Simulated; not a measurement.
## Geometry relaxation, with input and output: Mg

System: Mg (R-3m, 1 atom in the cell).
Method: DFT, PBE, plane waves, PAW, no spin polarisation.

The structure derives from a Materials Project entry. Figures and captions count atoms from 1; the log counts them from 0 in places.

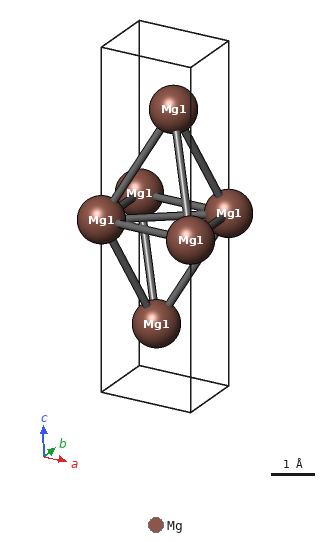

Fig. 1: The starting structure (ball-and-stick view of the cell 3 times as large as that of the calculation, set on its symmetry axes, seen slightly off an axis; atoms are numbered from 1 in the order of the input).

**Input file**
```yaml
crystal:
  lattice:
    - [1.5516610567, 0.8958519288, 2.7994489833]
    - [-1.5516610567, 0.8958519288, 2.7994489833]
    - [0.0, -1.7917038575, 2.7994489834]
  atoms:
    - { symbol: Mg, position: [0.5, 0.5, 0.5] }
basis:
  ecutwfc: 420
kpoints:
  mp_grid: { grid: [12, 12, 12] }
hamiltonian:
  xc: pbe
scf:
  occupations: { method: gaussian, width: 0.1 }
  n_extra_bands: 32
output:
  forces: true
  eigenvalues: true
  stress: true
relax:
  adjacent_minimum: "off"
  f_tol: 0.025
  max_steps: 70
  cell: { stress_tol: 0.12 }
```

Command:
```bash
dft run input.yaml --threads 2 --pin off --max-ram 5120MiB --backend cpu --events-out ev --progress --plain --runs-dir out
```

**Log**
```
scf.n_extra_bands = 32 over 5 filled bands (N_el = 10.0): the run solves 37 bands
Engine: dft, aarch64-unknown-linux-gnu
Pseudopotentials: kind: paw
Pseudopotential: Mg, paw, valence charge 10, recommended cutoff 420 eV (normal), Mg.paw
Functional definition: PBE
  parameter kappa = 0.804
  parameter beta = 0.06672455060314922
  exchange = pbe_x(kappa = kappa, mu = beta*pi^2/3)
  correlation = pbe_c(beta = beta)
Crystal: 1 atoms, lattice volume = 23.348 Å³
Basis set: ecut = 420 eV, 453 PW (Γ), exchange–correlation on 48×48×48 points (8 copies of the dense FFT grid, shifted against one another)
Bands: 37, of which v1, the nominal top of the filled ones, is band 5 counted from 1 (4 counted from 0)
Symmetry: 12 space group operations
Space group: R-3m (ITA 166), of the structure as read, at distance tolerance 2.9e-5 Å
k-points: 189 of 1728
Non-local potential: Mg, projectors of the file, l = 0: 3, l = 1: 2, l = 2: 1
PAW form: soft (Blöchl's): semilocal exchange-correlation on the pseudo side does not see the compensation charge
PAW one-centre angular grid: Mg, 110 points (default); XC on 64 Gauss nodes
Initial density: superposition of atomic densities (neutral atoms: chi_scale 0, normalization atom), corrected by the library's trained network
Initial wavefunctions: pseudopotential atomic-orbital guess
Functional: x = pbe(κ = 0.804, μ = 0.2195149727645171), c = pbe(β = 0.06672455060314922)
SCF iter   1: F=—  HF=-1923.767872 eV  |F-HF|=—  |Δ(HF+E_count)|=         —  Δρ=4.58e-4  dr2=3.01e-5  ethr=1.77e-3  ⟨swp⟩=6.5  Hψ=27812  notcnv=0  defer=4186
preconditioner: auto → none  [metal: Δε(μ)=0.076 eV  Ē_g=38.744 eV  σ=0.100 eV  W_gap=0.37  n_scr=2 (ndim 8)  ℏωp=10.9 eV  f_vac=0.000  D(μ)=0.57/eV (n_scr^D=0)  sad-step TF]
SCF iter   2: F=—  HF=-1923.767962 eV  |F-HF|=—  |Δ(HF+E_count)|=   9.01e-5  Δρ=2.88e-4  dr2=1.29e-5  ethr=3.01e-7  ⟨swp⟩=2.8  Hψ=9492  notcnv=0  defer=4273
SCF iter   3: F=—  HF=-1923.767976 eV  |F-HF|=—  |Δ(HF+E_count)|=   1.34e-5  Δρ=9.14e-5  dr2=1.17e-6  ethr=1.29e-7  ⟨swp⟩=2.7  Hψ=2800  notcnv=0  defer=4273
SCF iter   4: F=—  HF=-1923.767975 eV  |F-HF|=—  |Δ(HF+E_count)|=   8.05e-7  Δρ=2.89e-5  dr2=1.44e-7  ethr=1.17e-8  ⟨swp⟩=2.3  Hψ=3032  notcnv=0  defer=4273
iter 5 did not close the SCF: its close was put off for the readings that it lacked (scf_convergence_deferred on its scf_iter line)
SCF iter   5: F=-1923.767975 eV  HF=-1923.767975 eV  |F-HF|=1.65e-9  |Δ(HF+E_count)|=   4.93e-8  Δρ=2.86e-6  dr2=9.48e-10  ethr=1.44e-9  ⟨swp⟩=2.1  Hψ=2932  notcnv=0  defer=4273
SCF iter   6: F=-1923.767975 eV  HF=-1923.767975 eV  |F-HF|=2.73e-12  |Δ(HF+E_count)|=   1.69e-9  Δρ=4.28e-7  dr2=3.45e-11  ethr=9.48e-12  ⟨swp⟩=7.0  Hψ=41329  notcnv=0
SCF 1 converged in 6 iterations: F = -1923.767975 eV  dr2 = 3.45e-11
  greatest PAW one-centre occupation: 1.000 electrons in one spin orbital (limit 2), on the Mg atom at site 0 (counted from 0), in its partial waves of l = 0
relax step   1: F+E_penalty+E_count = -1923.76797501 eV  Δ(F+E_penalty+E_count) = +0.000e0 eV  max|allowed force component| = 0.000e0 eV/Å  Δτ_max = 0.0000 Å  P = +0.096 GPa  Ω = 23.348 Å³  (6 SCF iters, dr2 threshold 1.00e-7 eV, accepted)
Crystal: 1 atoms, lattice volume = 23.326 Å³
Initial density: handed on by an earlier stage of this run
Initial wavefunctions: those handed on with the density
iter 1 solved again at ethr=1.86e-6 eV; its pass at ethr=3.10e-3 eV (dr2=1.86e-4 eV) is discarded
SCF iter   1: F=—  HF=-1923.779708 eV  |F-HF|=—  |Δ(HF+E_count)|=         —  Δρ=7.12e-4  dr2=1.85e-4  ethr=1.86e-6  ⟨swp⟩=2.5  Hψ=36989  notcnv=0
preconditioner: auto → none  [metal: Δε(μ)=0.044 eV  Ē_g=38.782 eV  σ=0.100 eV  W_gap=0.24  n_scr=2 (ndim 8)  ℏωp=10.9 eV  f_vac=0.000  D(μ)=0.58/eV (n_scr^D=0)]
SCF iter   2: F=—  HF=-1923.779666 eV  |F-HF|=—  |Δ(HF+E_count)|=   4.21e-5  Δρ=3.05e-4  dr2=3.33e-5  ethr=1.85e-6  ⟨swp⟩=1.0  Hψ=6995  notcnv=0
SCF iter   3: F=—  HF=-1923.779655 eV  |F-HF|=—  |Δ(HF+E_count)|=   1.04e-5  Δρ=1.05e-5  dr2=1.14e-8  ethr=1.00e-9  ⟨swp⟩=5.4  Hψ=31886  notcnv=0
SCF iter   4: F=-1923.779655 eV  HF=-1923.779655 eV  |F-HF|=7.13e-10  |Δ(HF+E_count)|=   1.23e-8  Δρ=2.52e-6  dr2=7.08e-10  ethr=1.14e-10  ⟨swp⟩=2.0  Hψ=15600  notcnv=0
the search or the solves at the SCF's close seem to have found levels that the self-consistency loop had missed (the run counts 1). By its estimate they hold under 1e-12 electrons; where the run keeps them, the occupations were computed again with them
SCF 2 converged in 4 iterations: F = -1923.779655 eV  dr2 = 7.08e-10
relax step   2: F+E_penalty+E_count = -1923.77965515 eV  Δ(F+E_penalty+E_count) = -1.168e-2 eV  max|allowed force component| = 0.000e0 eV/Å  Δτ_max = 0.0000 Å  P = -0.158 GPa  Ω = 23.326 Å³  energy of the carried Pulay correction = +2.073e-6 eV  (4 SCF iters, dr2 threshold 1.00e-7 eV, accepted)
Crystal: 1 atoms, lattice volume = 22.773 Å³
Basis set: ecut = 420 eV, 459 PW (Γ), exchange–correlation on 48×48×48 points (8 copies of the dense FFT grid, shifted against one another)
iter 1 solved again at ethr=6.66e-6 eV; its pass at ethr=3.10e-3 eV (dr2=6.66e-4 eV) is discarded
SCF iter   1: F=—  HF=-1923.786633 eV  |F-HF|=—  |Δ(HF+E_count)|=         —  Δρ=1.41e-3  dr2=6.66e-4  ethr=6.66e-6  ⟨swp⟩=4.1  Hψ=36035  notcnv=0  defer=3
preconditioner: auto → none  [metal: Δε(μ)=0.065 eV  Ē_g=39.367 eV  σ=0.100 eV  W_gap=0.35  n_scr=0 (ndim 8)  ℏωp=11.0 eV  f_vac=0.000  D(μ)=0.58/eV (n_scr^D=0)]
SCF iter   2: F=—  HF=-1923.786487 eV  |F-HF|=—  |Δ(HF+E_count)|=   1.46e-4  Δρ=6.25e-4  dr2=1.29e-4  ethr=6.66e-6  ⟨swp⟩=1.1  Hψ=7109  notcnv=0  defer=6
SCF iter   3: F=—  HF=-1923.786452 eV  |F-HF|=—  |Δ(HF+E_count)|=   3.44e-5  Δρ=1.72e-5  dr2=3.65e-8  ethr=1.29e-6  ⟨swp⟩=1.3  Hψ=6841  notcnv=0  defer=6
SCF iter   4: F=—  HF=-1923.786449 eV  |F-HF|=—  |Δ(HF+E_count)|=   3.44e-6  Δρ=2.36e-6  dr2=5.40e-10  ethr=3.65e-10  ⟨swp⟩=4.9  Hψ=31088  notcnv=0
SCF iter   5: F=-1923.786449 eV  HF=-1923.786449 eV  |F-HF|=4.84e-11  |Δ(HF+E_count)|=  3.37e-10  Δρ=4.87e-7  dr2=1.97e-11  ethr=5.40e-12  ⟨swp⟩=1.0  Hψ=15655  notcnv=0
the search or the solves at the SCF's close seem to have found levels that the self-consistency loop had missed (the run counts 1). By its estimate they hold under 1e-12 electrons; where the run keeps them, the occupations were computed again with them
SCF 3 converged in 5 iterations: F = -1923.786449 eV  dr2 = 1.97e-11
relax step   3: F+E_penalty+E_count = -1923.78644897 eV  Δ(F+E_penalty+E_count) = -6.794e-3 eV  max|allowed force component| = 0.000e0 eV/Å  Δτ_max = 0.0000 Å  P = +0.496 GPa  Ω = 22.773 Å³  energy of the carried Pulay correction = +1.608e-5 eV  (5 SCF iters, dr2 threshold 1.00e-7 eV, accepted)
Crystal: 1 atoms, lattice volume = 23.056 Å³
iter 1 solved again at ethr=1.99e-8 eV; its pass at ethr=3.10e-3 eV (dr2=1.99e-6 eV) is discarded
SCF iter   1: F=—  HF=-1923.786931 eV  |F-HF|=—  |Δ(HF+E_count)|=         —  Δρ=8.31e-5  dr2=2.03e-6  ethr=1.99e-8  ⟨swp⟩=2.0  Hψ=25439  notcnv=0
preconditioner: auto → none  [metal: Δε(μ)=0.067 eV  Ē_g=39.055 eV  σ=0.100 eV  W_gap=0.36  n_scr=0 (ndim 8)  ℏωp=10.9 eV  f_vac=0.000  D(μ)=0.59/eV (n_scr^D=0)]
SCF iter   2: F=—  HF=-1923.786923 eV  |F-HF|=—  |Δ(HF+E_count)|=   8.09e-6  Δρ=4.23e-5  dr2=5.15e-7  ethr=1.99e-8  ⟨swp⟩=1.0  Hψ=6993  notcnv=0
SCF iter   3: F=-1923.786921 eV  HF=-1923.786921 eV  |F-HF|=5.58e-10  |Δ(HF+E_count)|=   1.52e-6  Δρ=2.36e-6  dr2=6.28e-10  ethr=1.00e-9  ⟨swp⟩=5.1  Hψ=30912  notcnv=0
SCF 4 converged in 3 iterations: F = -1923.786921 eV  dr2 = 6.28e-10
relax step   4: F+E_penalty+E_count = -1923.78692150 eV  Δ(F+E_penalty+E_count) = -4.725e-4 eV  max|allowed force component| = 0.000e0 eV/Å  Δτ_max = 0.0000 Å  P = +0.049 GPa  Ω = 23.056 Å³  energy of the carried Pulay correction = +1.035e-5 eV  (3 SCF iters, dr2 threshold 1.00e-7 eV, accepted)
Initial wavefunctions: pseudopotential atomic-orbital guess (no wavefunctions were taken with the density)
iter 1 solved again at ethr=7.22e-9 eV; its pass at ethr=3.10e-3 eV (dr2=7.22e-7 eV) is discarded
SCF iter   1: F=—  HF=-1923.786910 eV  |F-HF|=—  |Δ(HF+E_count)|=         —  Δρ=6.15e-5  dr2=2.83e-8  ethr=7.22e-9  ⟨swp⟩=3.0  Hψ=48256  notcnv=0
SCF iter   2: F=—  HF=-1923.786909 eV  |F-HF|=—  |Δ(HF+E_count)|=   1.02e-6  Δρ=3.08e-5  dr2=7.15e-9  ethr=2.83e-10  ⟨swp⟩=2.0  Hψ=7291  notcnv=0
SCF iter   3: F=-1923.786909 eV  HF=-1923.786909 eV  |F-HF|=6.53e-11  |Δ(HF+E_count)|=   7.48e-7  Δρ=4.38e-7  dr2=1.09e-11  ethr=1.00e-12  ⟨swp⟩=5.0  Hψ=27206  notcnv=0
SCF 5 converged in 3 iterations: F = -1923.786909 eV  dr2 = 1.09e-11
relax step   5: F+E_penalty+E_count = -1923.78690934 eV  Δ(F+E_penalty+E_count) = +1.216e-5 eV  max|allowed force component| = 0.000e0 eV/Å  Δτ_max = 0.0000 Å  P = +0.050 GPa  Ω = 23.056 Å³  stress off target by 5.46e-2 GPa  SCF on the basis re-selected at this cell (its energy is not comparable with the rows above)  (3 SCF iters)
```

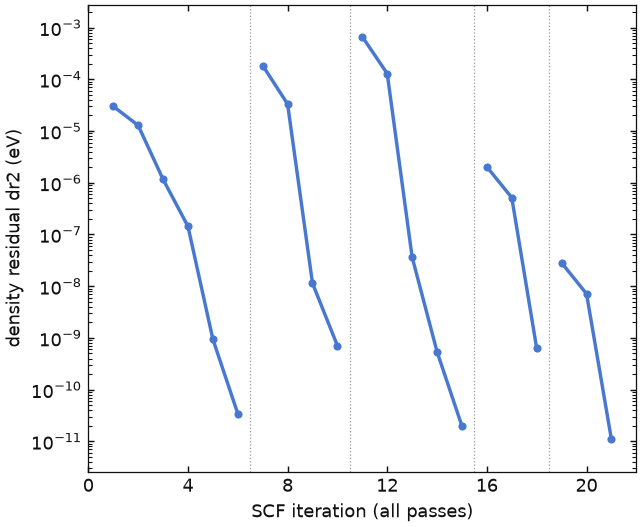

Fig. 2: Convergence of the self-consistent field: density residual dr2 against the SCF iteration. The dotted lines part the SCF passes of the relaxation: geometry steps, rejected trials and re-solves on a re-selected basis. The 5 passes take 3 to 6 iterations each, 21 in all.

```
basis re-selected at this cell: Δ(F+E_penalty+E_count) = +1.216e-5 eV, ΔP = +0.000 GPa vs the last step (what re-selecting the basis moved, of the pressure what is left beyond the Pulay correction that the steps carried, after the strain that the cell walked since its last selection, with what the two solves' SCF thresholds leave and, on support functions, any second-order correction that the steps lacked; it is no measure of the basis error at this ecutwfc). This SCF's stress stands 5.46e-2 GPa from its target on what of the cell is left free (relax.cell.stress_tol is 1.20e-1 GPa) and its largest allowed force component is 0.00e0 eV/Å (relax.f_tol is 2.50e-2 eV/Å): within both
SCF converged after 3 iterations
Free energy (F): -1923.786909 eV
Harris-Foulkes:  -1923.786909 eV  (|F-HF|=6.53e-11)
Internal energy: -1923.783939 eV  (E = F + TS)
E sigma→0 (E₀):  -1923.785424 eV
Entropy (-TS):   -0.002970 eV (-2.970 meV/atom)
Fermi energy:    5.546118 eV
--- Per-component energies (eV) ---
  E_band       = -357.828030
  E_kinetic    = 74.811231
  E_local      = -1622.078362  (includes V_loc(G=0)·N_el)
  E_nonlocal   = 95.725257
  E_hartree    = 579.336421
  E_xc         = -28.391472
  E_vxc        = -36.625026  (∫ρ·V_xc dr)
  E_paw        = -292.552551  (= ΣΔE_a)
  E_vpaw       = -28.333960  (= ΣTr[D̂ρ^β])
  E_aug_tail   = -0.000004  (compensation charges beyond the density's cutoff)
  E_ewald      = -730.634460
  E_smearing   = -0.002970  (= −TS)
  E_closure    = -0.000000  (closes the sum)
  Σ components = -1923.786909   (vs F -1923.786909, Δ=0.00e0)
--- Forces (eV/Å), atoms counted from 1 ---
  atom   1  Mg     0.00000000     0.00000000     0.00000000
  max |Σ_I F_I| component: 6.73e-29 eV/Å
--- Stress (GPa, compression-positive) ---
        0.054581       0.000000       0.000000
        0.000000       0.054581      -0.000000
        0.000000      -0.000000       0.040121
  P = ⅓ Tr σ = 0.0498 GPa (0.498 kbar)
--- Band table (eV; the first three rows and the last of 189) ---
  k-point 0: bands = ["-70.3888", "-37.1267", "-37.1266", "-37.1266", "-1.2983", "17.9040", "17.9274", "17.9274", "19.8324", "19.8596", "19.8596", "20.2263", "23.7614", "23.7614", "24.9216", "27.3696", "27.3722", "27.3722", "35.0133", "49.5625", "49.5625", "49.5643", "52.1069", "52.1069", "54.0190", "54.0190", "54.0668", "58.1473", "58.1999", "58.1999", "64.7222", "68.2177", "68.2177", "71.2232", "71.2703", "71.2703", "74.5668"]
  k-point 1: bands = ["-70.3887", "-37.1287", "-37.1270", "-37.1269", "-1.1437", "15.8633", "17.5788", "17.5990", "19.8001", "20.4228", "20.4468", "22.1012", "22.8595", "22.8613", "24.7492", "27.9332", "28.5578", "28.5584", "35.6046", "47.6613", "47.6916", "48.9759", "51.1906", "51.2213", "54.1667", "56.5278", "56.5713", "57.5938", "58.6386", "58.6813", "65.8556", "67.1293", "67.1388", "68.8818", "70.1899", "70.2161", "72.3467"]
  k-point 2: bands = ["-70.3881", "-37.1344", "-37.1279", "-37.1277", "-0.6818", "13.1337", "17.0855", "17.1047", "19.4021", "21.3574", "21.3628", "21.7075", "21.7312", "23.7377", "24.9365", "29.9194", "30.8849", "30.8865", "37.1140", "44.0866", "44.1220", "47.3361", "51.3085", "51.3456", "54.5909", "56.4940", "57.4790", "57.5223", "60.8195", "60.8436", "64.8135", "64.8190", "65.1058", "68.0486", "68.0665", "68.7323", "69.9826"]
  k-point 188: bands = ["-70.3861", "-37.1579", "-37.1312", "-37.1312", "3.9091", "4.3101", "16.8433", "16.8433", "17.6638", "17.6638", "19.0933", "20.4820", "28.3235", "28.3235", "32.5204", "32.5204", "33.3063", "37.5800", "42.9623", "42.9623", "43.4714", "46.2348", "46.2348", "47.0774", "48.8164", "49.1339", "53.5405", "53.5405", "57.7582", "60.0874", "60.0874", "61.5826", "61.5826", "62.0065", "62.1975", "63.4835", "63.4835"]
--- Relaxed structure (4 steps of the walk, 4 accepted, 1 SCFs on fresh bases) ---
  F+E_penalty+E_count = -1923.78690934 eV   max|allowed force component| = 0.000e0 eV/Å   (the final SCF, on the basis selected at the relaxed cell)
  cell:  # Å, volume = 23.0560 Å³
    - [1.596888281012021, 0.9219638789721456, 2.610020751448372]
    - [-1.596888281012021, 0.9219638789721456, 2.610020751448372]
    - [-4.156969401075399e-33, -1.8439277577520015, 2.610020751516296]
  atoms:
    - { symbol: Mg, position: [0.5000000000000001, 0.5000000000000001, 0.5000000000000001] }
```

**Trajectory as extended XYZ (Å, eV, eV/Å), 5 frames, from step=1 to step=5**
```
1
Lattice="1.5517 0.8959 2.7994 -1.5517 0.8959 2.7994 0.0000 -1.7917 2.7994" Properties=species:S:1:pos:R:3:forces:R:3 step=1 energy=-1923.76797 pressure_GPa=0.10
Mg    0.0000    0.0000    4.1992    0.0000   0.0000   0.0000
1
Lattice="1.5694 0.9061 2.7340 -1.5694 0.9061 2.7340 0.0000 -1.8121 2.7340" Properties=species:S:1:pos:R:3:forces:R:3 step=2 energy=-1923.77966 pressure_GPa=-0.16
Mg    0.0000    0.0000    4.1010    0.0000   0.0000   0.0000
1
Lattice="1.5900 0.9180 2.6003 -1.5900 0.9180 2.6003 0.0000 -1.8360 2.6003" Properties=species:S:1:pos:R:3:forces:R:3 step=3 energy=-1923.78645 pressure_GPa=0.50
Mg    0.0000    0.0000    3.9004    0.0000   0.0000   0.0000
1
Lattice="1.5969 0.9220 2.6100 -1.5969 0.9220 2.6100 0.0000 -1.8439 2.6100" Properties=species:S:1:pos:R:3:forces:R:3 step=4 energy=-1923.78692 pressure_GPa=0.05
Mg    0.0000    0.0000    3.9150    0.0000   0.0000   0.0000
1
Lattice="1.5969 0.9220 2.6100 -1.5969 0.9220 2.6100 0.0000 -1.8439 2.6100" Properties=species:S:1:pos:R:3:forces:R:3 step=5 energy=-1923.78691 pressure_GPa=0.05
Mg    0.0000    0.0000    3.9150    0.0000   0.0000   0.0000
```

**Results in brief**

```json
{"quantity": "outcome", "value": "converged"}
{"quantity": "space group (tolerance 0.01 Å)", "value": "R-3m (166) → Fm-3m (225)"}
{"quantity": "electrons treated", "value": "10"}
{"quantity": "free energy", "value": "−1923.7869 eV"}
{"quantity": "Fermi energy", "value": "5.546 eV"}
{"quantity": "gap on the k-point mesh", "value": "none (metallic)"}
{"quantity": "pressure", "value": "0.05 GPa"}
{"quantity": "final volume", "value": "23.06 Å³"}
{"quantity": "largest force (length of the vector) at the end", "value": "under 0.001 eV/Å"}
{"quantity": "final cell", "value": "a = 3.196 Å, b = 3.196 Å, c = 3.196 Å, α = 59.96°, β = 59.96°, γ = 59.96°"}
{"quantity": "hardware", "value": "2 threads of Arm Neoverse V2, 24 GiB of memory available, shared host"}
{"quantity": "wall time", "value": "11 s (CPU time 22 s)"}
{"quantity": "peak memory", "value": "0.36 GiB"}
```

Settings chosen away from the usual ones: scf.n_extra_bands set to 32.
